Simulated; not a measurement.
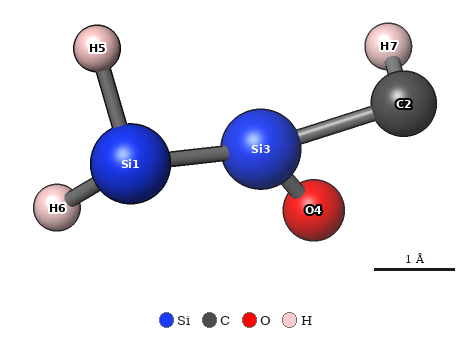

Figure 1. The input geometry (ball-and-stick view, seen at a tilt; atoms are numbered from 1 in the order of the input). Bond lengths as drawn: C–H 1.06 Å, C–Si 1.88 Å, H–Si 1.51 to 1.52 Å, O–Si 1.29 Å and Si–Si 1.83 Å.

**Geometry relaxation of CH$_{3}$OSi$_{2}$ (charge −1)**

The run: geometry relaxation of CH$_{3}$OSi$_{2}$, charge −1. Method and program: RKS PBE-D4/def2-SVPD.

Figures and captions count atoms from 1; the log counts them from 0 in places.

## Input
```yaml
crystal:
  periodic: [false, false, false]
  atoms:
    - {symbol: Si, position_ang: [-1.026630, 1.279520, -0.032435]}
    - {symbol: C, position_ang: [1.811706, -0.790508, 0.809396]}
    - {symbol: Si, position_ang: [0.127145, -0.070590, 0.395016]}
    - {symbol: O, position_ang: [-0.016707, -1.146586, 1.097972]}
    - {symbol: H, position_ang: [-0.477065, 1.712938, -1.367973]}
    - {symbol: H, position_ang: [-2.333690, 0.597500, -0.386199]}
    - {symbol: H, position_ang: [1.882642, -1.332967, -0.098518]}
basis:
  gaussian: {orbitals: def2-SVPD}
total_charge: -1
hamiltonian: {xc: pbe, dispersion: d4}
relax: {f_tol: 0.03, max_steps: 250}
```

Launched with:
```bash
dft run in.yaml --threads 2 --pin off --events-out ev --progress --plain --max-ram 4352MiB
```

## Log
```
Functional definition: PBE
  name "PBE"
  cite "Perdew, Burke & Ernzerhof, Phys. Rev. Lett. 77, 3865 (1996) doi:10.1103/PhysRevLett.77.3865"
  parent pbe
  parameter kappa = 0.804
  parameter beta = 0.06672455060314922
  exchange = pbe_x(kappa = kappa, mu = beta*pi^2/3)
  correlation = pbe_c(beta = beta)
1002 factors; their error is unknown
mean field evaluation 1: about -18856.4911 eV, gradient 4.0e1 eV
mean field evaluation 2: about -18839.2071 eV, gradient 9.3e1 eV
mean field evaluation 4: about -18860.2909 eV, gradient 6.9e0 eV
mean field evaluation 8: about -18860.4592 eV, gradient 6.1e-2 eV
mean field evaluation 16: about -18860.4261 eV, gradient 9.6e-5 eV
mean field -18860.42611071 eV, -693.1078755127 hartree, gradient 1.9e-5 eV, S^2 0.000000; 0 other end points of the search recorded, 0 dependent functions left out
the calculation of the forces begins
reference -18860.42615974 eV, -693.1078773143 hartree; 23, 23 occupied and 92, 92 virtual orbitals, 1002 factors
relax step   1: F+E_penalty+E_count = -18860.65523377 eV  Δ(F+E_penalty+E_count) = +0.000e0 eV  max|allowed force component| = 2.723e1 eV/Å  Δτ_max = 0.0000 Å  (30 SCF iters, accepted)
these checks for a lower state are left out or cut short: starts, cluster_reference, orbital_swaps, neighbouring_geometries, increment
1002 factors; their error is unknown
mean field -18865.46451980 eV, -693.2930336317 hartree, gradient 1.3e-5 eV, S^2 0.000000; 0 other end points of the search recorded, 0 dependent functions left out
[... from here on the field's lines of each further geometry are left out, up to the last ...]
relax step   2: F+E_penalty+E_count = -18865.68452258 eV  Δ(F+E_penalty+E_count) = -5.029e0 eV  max|allowed force component| = 1.041e1 eV/Å  Δτ_max = 0.1941 Å  (38 SCF iters, accepted)
relax step   3: F+E_penalty+E_count = -18866.99805213 eV  Δ(F+E_penalty+E_count) = -1.314e0 eV  max|allowed force component| = 3.240e0 eV/Å  Δτ_max = 0.1968 Å  (38 SCF iters, accepted)
relax step   4: F+E_penalty+E_count = -18867.13686179 eV  Δ(F+E_penalty+E_count) = -1.388e-1 eV  max|allowed force component| = 1.308e0 eV/Å  Δτ_max = 0.2000 Å  (39 SCF iters, accepted)
relax step   5: F+E_penalty+E_count = -18867.22581808 eV  Δ(F+E_penalty+E_count) = -8.896e-2 eV  max|allowed force component| = 7.976e-1 eV/Å  Δτ_max = 0.1925 Å  (38 SCF iters, accepted)
relax step   6: F+E_penalty+E_count = -18867.27755883 eV  Δ(F+E_penalty+E_count) = -5.174e-2 eV  max|allowed force component| = 4.783e-1 eV/Å  Δτ_max = 0.0890 Å  (33 SCF iters, accepted)
relax step   7: F+E_penalty+E_count = -18867.30328785 eV  Δ(F+E_penalty+E_count) = -2.573e-2 eV  max|allowed force component| = 2.252e-1 eV/Å  Δτ_max = 0.0612 Å  (32 SCF iters, accepted)
relax step   8: F+E_penalty+E_count = -18867.31381902 eV  Δ(F+E_penalty+E_count) = -1.053e-2 eV  max|allowed force component| = 1.131e-1 eV/Å  Δτ_max = 0.0469 Å  (33 SCF iters, accepted)
relax step   9: F+E_penalty+E_count = -18867.32615878 eV  Δ(F+E_penalty+E_count) = -1.234e-2 eV  max|allowed force component| = 1.807e-1 eV/Å  Δτ_max = 0.0945 Å  (34 SCF iters, accepted)
relax step  10: F+E_penalty+E_count = -18867.33062990 eV  Δ(F+E_penalty+E_count) = -4.471e-3 eV  max|allowed force component| = 1.654e-1 eV/Å  Δτ_max = 0.0533 Å  (33 SCF iters, accepted)
relax step  11: F+E_penalty+E_count = -18867.33373798 eV  Δ(F+E_penalty+E_count) = -3.108e-3 eV  max|allowed force component| = 1.066e-1 eV/Å  Δτ_max = 0.0523 Å  (33 SCF iters, accepted)
relax step  12: F+E_penalty+E_count = -18867.32363528 eV  Δ(F+E_penalty+E_count) = +1.010e-2 eV  max|allowed force component| = 3.523e-1 eV/Å  Δτ_max = 0.0997 Å  (32 SCF iters, rejected (line search))
relax step  13: F+E_penalty+E_count = -18867.33450925 eV  Δ(F+E_penalty+E_count) = -7.713e-4 eV  max|allowed force component| = 6.274e-2 eV/Å  Δτ_max = 0.0463 Å  (33 SCF iters, accepted)
relax step  14: F+E_penalty+E_count = -18867.33433354 eV  Δ(F+E_penalty+E_count) = +1.757e-4 eV  max|allowed force component| = 8.766e-2 eV/Å  Δτ_max = 0.0289 Å  (34 SCF iters, rejected (line search))
the calculation of the forces begins
reference -18867.12879357 eV, -693.3541945644 hartree; 23, 23 occupied and 92, 92 virtual orbitals, 1002 factors
relax step  15: F+E_penalty+E_count = -18867.33494844 eV  Δ(F+E_penalty+E_count) = -4.392e-4 eV  max|allowed force component| = 1.295e-2 eV/Å  Δτ_max = 0.0140 Å  (34 SCF iters, accepted)
1002 factors; their error is unknown
mean field evaluation 128: about -18867.1581 eV, gradient 1.1e0 eV
```

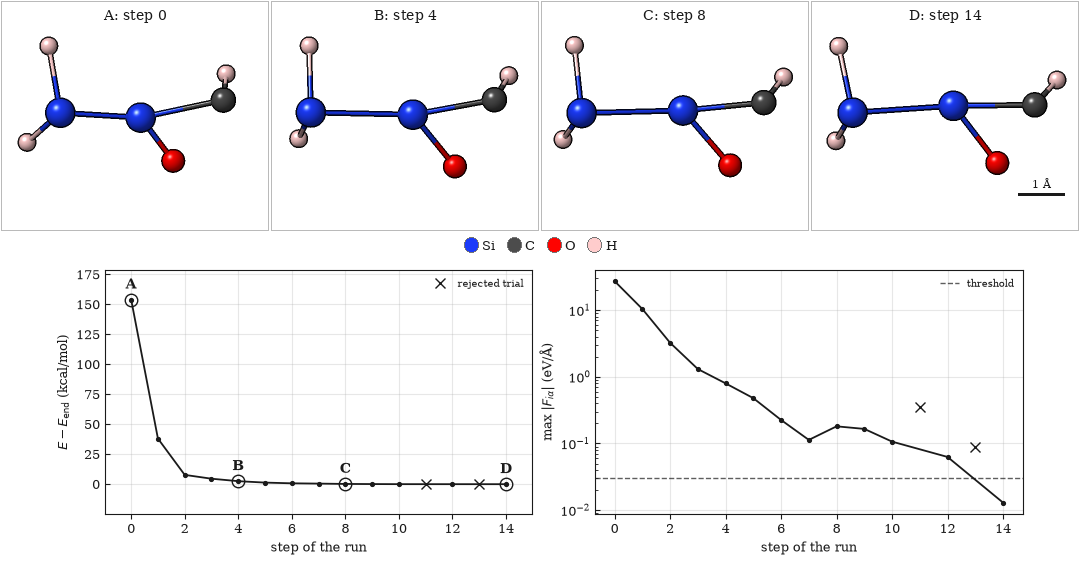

Figure 2. Frames of the relaxation (ball-and-stick view, seen at a tilt) above the curves, on which the letters mark them (the first geometry is step 0 here and step 1 in the log).

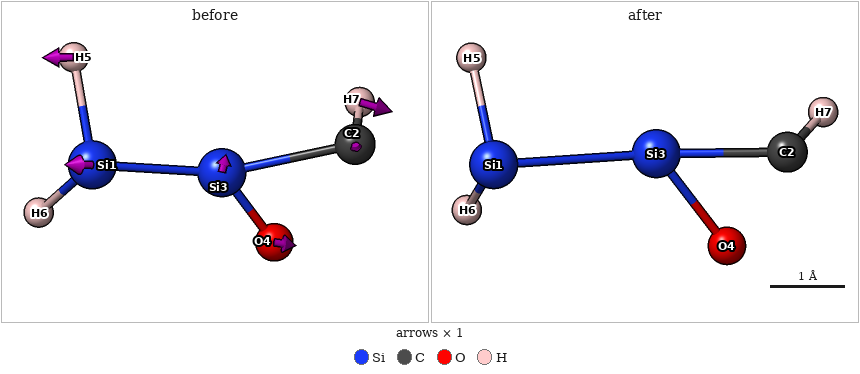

Figure 3. Before (left) and after (right) the relaxation, at one scale (ball-and-stick view, seen at a tilt). The pink arrows give the displacements, at true length. Over 14 geometry steps the energy falls by 154.0 kcal/mol. The largest force component goes from 27 to 0.013 eV/Å. The line search rejected the trial steps at points 11, 13 (counted from 0) and went back. The largest move after the best rigid fit is that of H7, 0.48 Å. Largest moves by element: H 0.48 Å, Si 0.44 Å, O 0.33 Å, C 0.14 Å. Among the contacts that change: Si1–Si3 1.827 → 2.319 Å, Si3–O4 1.293 → 1.695 Å, C2–Si3 1.878 → 1.800 Å, C2–H7 1.060 → 1.121 Å. Among the angles that change: Si3–C2–H7 93.9° → 112.2°, Si3–Si1–H6 105.5° → 90.6°, C2–Si3–O4 70.2° → 57.9°. (Atoms are counted from 1 in the order of the input.)

```
mean field -18867.12874528 eV, -693.3541927899 hartree, gradient 1.1e-5 eV, S^2 0.000000; 1 other end points of the search recorded, 0 dependent functions left out
the calculation of the forces begins
reference -18867.12879357 eV, -693.3541945644 hartree; 23, 23 occupied and 92, 92 virtual orbitals, 1002 factors
Total energy: -18867.33499673 eV, -693.3617723907 hartree
Atom 0 at    -1.250782     1.661635    -0.049343 Å, force    -0.000808     0.001202    -0.012953 eV/Å
Atom 1 at     1.744214    -0.910044     0.859011 Å, force    -0.011709     0.009254     0.002930 eV/Å
Atom 2 at     0.314324    -0.029851     0.210401 Å, force    -0.001565     0.003995    -0.001301 eV/Å
Atom 3 at     0.156951    -1.407669     1.184169 Å, force     0.012664    -0.010874     0.000934 eV/Å
Atom 4 at    -0.804097     1.977744    -1.493992 Å, force     0.001529     0.000088     0.007291 eV/Å
Atom 5 at    -2.332220     0.626900    -0.427575 Å, force     0.001257     0.001935     0.004511 eV/Å
Atom 6 at     2.139010    -1.669408     0.134588 Å, force    -0.001367    -0.005600    -0.001413 eV/Å
Dipole moment:    -0.165234     0.112675    -0.390535 e Å
```

## Trajectory as extended XYZ (Å, eV, eV/Å), 15 frames, from step=1 to step=15
```
7
Properties=species:S:1:pos:R:3:forces:R:3 step=1 energy=-18860.65523
Si   -1.0266    1.2795   -0.0324   -7.9450   9.8778  -3.0211
C     1.8117   -0.7905    0.8094   -0.4703   2.0594   1.7189
Si    0.1271   -0.0706    0.3950   11.9580  16.8632 -13.7599
O    -0.0167   -1.1466    1.0980   -3.6385 -27.2273  17.3571
H    -0.4771    1.7129   -1.3680    0.0054   0.1856  -0.2510
H    -2.3337    0.5975   -0.3862   -0.1542  -0.0795  -0.0441
H     1.8826   -1.3330   -0.0985    0.2445  -1.6791  -1.9999
7
Properties=species:S:1:pos:R:3:forces:R:3 step=2 energy=-18865.68452
Si   -1.1304    1.4375   -0.0763   -2.1132   2.8810  -0.2474
C     1.8409   -0.7883    0.8298   -0.3226   0.7377   0.4060
Si    0.1893   -0.0885    0.4045    3.5609   7.6089  -5.3273
O     0.0198   -1.2932    1.1681   -1.4035 -10.4072   6.4645
H    -0.4897    1.7470   -1.4044   -0.0291   0.0567  -0.4520
H    -2.3627    0.6068   -0.3993   -0.0608  -0.1133  -0.2243
H     1.9002   -1.3720   -0.1051    0.3682  -0.7639  -0.6195
7
Properties=species:S:1:pos:R:3:forces:R:3 step=3 energy=-18866.99805
Si   -1.1890    1.6168   -0.0200   -0.8076   0.7859  -0.4022
C     1.8459   -0.7883    0.8292   -0.2592  -0.3290  -0.3012
Si    0.2292   -0.0369    0.4411    0.9672   2.4335  -1.7498
O     0.0170   -1.4014    1.1558   -0.3691  -3.2400   1.9204
H    -0.6213    1.7262   -1.4553    0.1336   0.1113   0.0846
H    -2.2816    0.6036   -0.4596    0.0861   0.0151   0.1964
H     1.9673   -1.4707   -0.0739    0.2491   0.2232   0.2519
7
Properties=species:S:1:pos:R:3:forces:R:3 step=4 energy=-18867.13686
Si   -1.2435    1.6834   -0.0272    0.0754  -0.1886  -0.0543
C     1.7944   -0.7513    0.7866   -0.4369  -0.1224  -0.5055
Si    0.1571   -0.1101    0.2695    0.5595   1.3078   0.1492
O     0.0172   -1.3967    1.2426    0.1104  -1.1062   0.5324
H    -0.5479    1.7680   -1.4094   -0.2191   0.1150  -0.1824
H    -2.2272    0.5459   -0.4018   -0.2045   0.1315  -0.2151
H     2.0173   -1.4899   -0.0431    0.1151  -0.1371   0.2756
7
Properties=species:S:1:pos:R:3:forces:R:3 step=5 energy=-18867.22582
Si   -1.2610    1.7281   -0.0322   -0.0710  -0.2059  -0.3464
C     1.8326   -0.8020    0.8103   -0.6904  -0.3834  -0.2662
Si    0.2317   -0.0033    0.4112    0.2592  -0.7976   0.0362
O     0.0424   -1.4890    1.1655    0.3022   0.7083  -0.0844
H    -0.6633    1.7720   -1.4834    0.0108   0.0946   0.2731
H    -2.2637    0.5973   -0.4404    0.0844   0.1505   0.1670
H     2.0487   -1.5538   -0.0137    0.1048   0.4335   0.2208
7
Properties=species:S:1:pos:R:3:forces:R:3 step=6 energy=-18867.27756
Si   -1.2650    1.7071   -0.0450    0.0117  -0.1658  -0.0599
C     1.8114   -0.8060    0.8019   -0.4783  -0.1799  -0.0812
Si    0.2105   -0.0432    0.3942    0.2061  -0.1823  -0.0214
O     0.1097   -1.4878    1.2237    0.0785   0.3144   0.0253
H    -0.6379    1.7890   -1.4628    0.0317   0.0673   0.0622
H    -2.2898    0.6254   -0.4695   -0.0506   0.0319   0.0634
H     2.0284   -1.5352   -0.0253    0.2010   0.1145   0.0116
7
Properties=species:S:1:pos:R:3:forces:R:3 step=7 energy=-18867.30329
Si   -1.2675    1.6775   -0.0551    0.0339  -0.0905   0.0558
C     1.7934   -0.8383    0.8081   -0.2252   0.0570   0.0187
Si    0.2177   -0.0629    0.3733    0.0288   0.0827  -0.0262
O     0.1363   -1.4682    1.2698    0.1189   0.0312  -0.0503
H    -0.6260    1.8129   -1.4543   -0.0093   0.0413  -0.0328
H    -2.3419    0.6532   -0.4857   -0.0052   0.0006   0.0115
H     2.0553   -1.5249   -0.0389    0.0581  -0.1223   0.0232
7
Properties=species:S:1:pos:R:3:forces:R:3 step=8 energy=-18867.31382
Si   -1.2740    1.6709   -0.0576    0.0660  -0.0913   0.0855
C     1.7828   -0.8448    0.8093   -0.1131  -0.0259  -0.0474
Si    0.2236   -0.0665    0.3409    0.0011   0.0910  -0.0002
O     0.1593   -1.4577    1.2719    0.0591   0.0390  -0.0490
H    -0.6383    1.8488   -1.4547   -0.0525   0.0160  -0.0415
H    -2.3589    0.6559   -0.4825    0.0114   0.0092  -0.0263
H     2.0730   -1.5573   -0.0101    0.0281  -0.0379   0.0789
7
Properties=species:S:1:pos:R:3:forces:R:3 step=9 energy=-18867.32616
Si   -1.2753    1.6613   -0.0539    0.0730  -0.0280   0.0285
C     1.7627   -0.8698    0.8216    0.0800  -0.1643  -0.1589
Si    0.2485   -0.0612    0.2846    0.0088   0.0451  -0.0222
O     0.1871   -1.4372    1.2587   -0.0385   0.0243  -0.0201
H    -0.6969    1.9149   -1.4673   -0.0635  -0.0118   0.0166
H    -2.3706    0.6600   -0.4768    0.0058  -0.0091  -0.0247
H     2.1119   -1.6186    0.0504   -0.0657   0.1437   0.1807
7
Properties=species:S:1:pos:R:3:forces:R:3 step=10 energy=-18867.33063
Si   -1.2676    1.6582   -0.0489    0.0248  -0.0032  -0.0164
C     1.7568   -0.8835    0.8302    0.0909  -0.1524  -0.1465
Si    0.2676   -0.0557    0.2554    0.0300   0.0165  -0.0175
O     0.1839   -1.4240    1.2450   -0.0330   0.0099  -0.0195
H    -0.7395    1.9460   -1.4752   -0.0279  -0.0096   0.0307
H    -2.3600    0.6531   -0.4709   -0.0002  -0.0103   0.0037
H     2.1261   -1.6449    0.0816   -0.0846   0.1491   0.1654
7
Properties=species:S:1:pos:R:3:forces:R:3 step=11 energy=-18867.33374
Si   -1.2633    1.6607   -0.0482    0.0278   0.0233   0.0199
C     1.7441   -0.9001    0.8422    0.1066  -0.0805  -0.0279
Si    0.2956   -0.0313    0.2343   -0.0375   0.0548  -0.0407
O     0.1715   -1.4049    1.2168   -0.0487  -0.0173   0.0165
H    -0.7719    1.9659   -1.4803   -0.0084   0.0012  -0.0065
H    -2.3253    0.6194   -0.4511   -0.0378  -0.0228  -0.0103
H     2.1166   -1.6604    0.1036   -0.0020   0.0414   0.0490
7
Properties=species:S:1:pos:R:3:forces:R:3 step=12 energy=-18867.32364 accepted=F
Si   -1.2484    1.6625   -0.0472   -0.0015   0.0230  -0.0722
C     1.7542   -0.9325    0.8869   -0.3349   0.1577   0.0235
Si    0.3591    0.0048    0.1956    0.0172  -0.3523   0.1654
O     0.1247   -1.3967    1.1292    0.2529   0.1447  -0.1084
H    -0.8349    1.9692   -1.5037    0.0023   0.0412   0.0164
H    -2.3415    0.6264   -0.4021    0.0861   0.0049   0.0356
H     2.1542   -1.6844    0.1586   -0.0220  -0.0193  -0.0602
7
Properties=species:S:1:pos:R:3:forces:R:3 step=13 energy=-18867.33451
Si   -1.2502    1.6632   -0.0525   -0.0017  -0.0160   0.0025
C     1.7437   -0.9126    0.8613   -0.0485   0.0416  -0.0266
Si    0.3133   -0.0302    0.2084    0.0627  -0.0079   0.0248
O     0.1556   -1.4058    1.1861    0.0050  -0.0050  -0.0091
H    -0.8083    1.9892   -1.4971   -0.0035  -0.0222   0.0142
H    -2.3235    0.6168   -0.4234   -0.0058   0.0205  -0.0114
H     2.1367   -1.6711    0.1344   -0.0083  -0.0110   0.0056
7
Properties=species:S:1:pos:R:3:forces:R:3 step=14 energy=-18867.33433 accepted=F
Si   -1.2455    1.6648   -0.0511    0.0006  -0.0122  -0.0035
C     1.7462   -0.8992    0.8573    0.0289  -0.0877   0.0076
Si    0.3085   -0.0385    0.2109   -0.0529   0.0729  -0.0580
O     0.1530   -1.4216    1.1710   -0.0006  -0.0188   0.0480
H    -0.8031    1.9709   -1.4990    0.0015  -0.0028   0.0047
H    -2.3404    0.6392   -0.4167    0.0077   0.0061  -0.0008
H     2.1487   -1.6663    0.1451    0.0148   0.0425   0.0020
7
Properties=species:S:1:pos:R:3:forces:R:3 step=15 energy=-18867.33495
Si   -1.2508    1.6616   -0.0493   -0.0008   0.0012  -0.0130
C     1.7442   -0.9100    0.8590   -0.0117   0.0093   0.0029
Si    0.3143   -0.0299    0.2104   -0.0016   0.0040  -0.0013
O     0.1570   -1.4077    1.1842    0.0127  -0.0109   0.0009
H    -0.8041    1.9777   -1.4940    0.0015   0.0001   0.0073
H    -2.3322    0.6269   -0.4276    0.0013   0.0019   0.0045
H     2.1390   -1.6694    0.1346   -0.0014  -0.0056  -0.0014
```

## Summary

| quantity | value |
| --- | --- |
| outcome | converged |
| total energy | −18867.3350 eV |
| mean-field energy | −18867.1288 eV |
| dispersion energy | −0.2062 eV |
| SCF solution under orbital rotations | stable |
| largest force (length of the vector) at the end | 0.017 eV/Å |
| hardware | 2 threads of Arm Neoverse V2, 23 GiB of memory available, shared host |
| wall time | 27 s (CPU time 51 s) |
| peak memory | 0.14 GiB |
